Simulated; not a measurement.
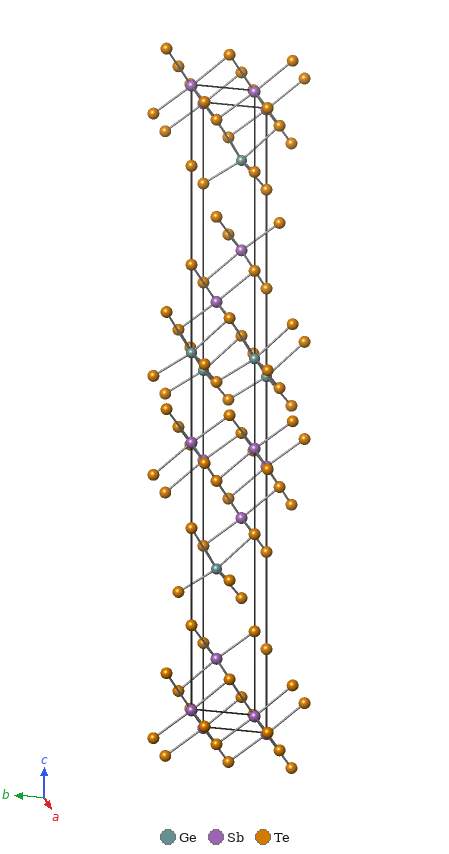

A ball-and-stick rendering, viewed from a general direction. The wireframe shows the conventional unit cell. Some atoms of the next cells are drawn as well. Cell: a = 4.309 Å, b = 4.309 Å, c = 41.691 Å, α = 90.00°, β = 90.00°, γ = 120.00°.

This is GeSb$_{2}$Te$_{4}$. The structure has R3m (No. 160) symmetry and a rhombohedral (trigonal R) lattice. In the cell are 3 Ge, 6 Sb, 12 Te, which makes 3 formula units. With all contacts inside bonding distance counted, the coordination numbers are Ge 6, Sb 6 and Te 3 to 6 (mean 4.5).

Provenance: a structure listed in the Materials Project. Earlier steps of the study may have refined or changed the cell and positions. It was run through an electronic-structure code as a DFT input.

Time and hardware: the PBE single point behind this (7 atoms in its input) took 13 s of wall time on 4 threads of Intel Xeon Platinum 8488C (Sapphire Rapids), with a peak memory of 0.84 GiB. The host was shared with other jobs. The program was a development build.
